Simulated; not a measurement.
# In on the Li site in LiCl: how the atoms around it move

In on the Li site in LiCl, a crystal with space group Fm3̄m: charge state +1, in a supercell of 54 atoms whose total spin moment was set to 1 μB. The atoms were relaxed with PBE.

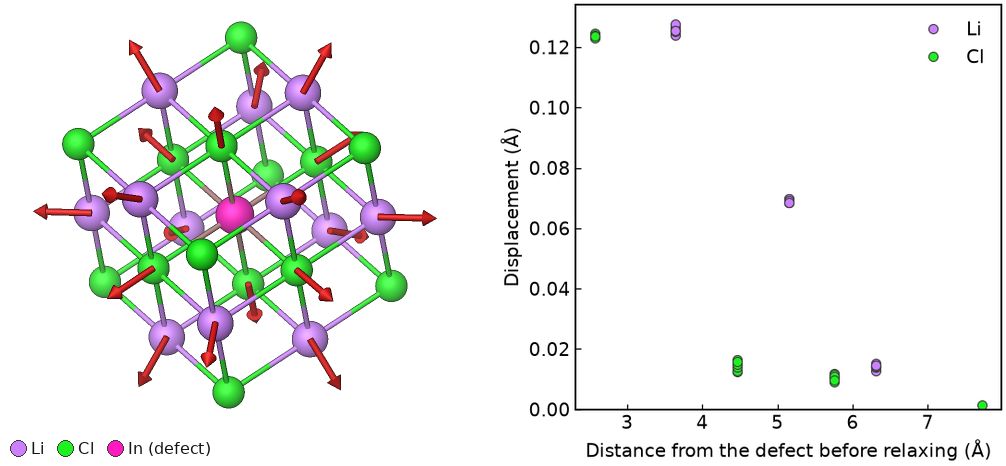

Left: the surroundings of the defect before relaxing, with arrows 12 times as long as the displacements. Right: how far each other atom moves.

The nearest neighbours of the In atom are six Cl. Their distance from it grows from 2.57 to 2.70 Å on average. The largest displacement of another atom is 0.13 Å; beyond 5.5 Å, half the shortest distance between a defect and its periodic image, no atom moves by more than 0.02 Å.

Cost of the run (relaxation of atoms, PBE, spin-polarised, Li26InCl27, 54 atoms, charge +1, k-mesh 1×1×1, cutoff 420 eV): 39 s of wall time on 4 threads of Arm Neoverse V1, shared host.
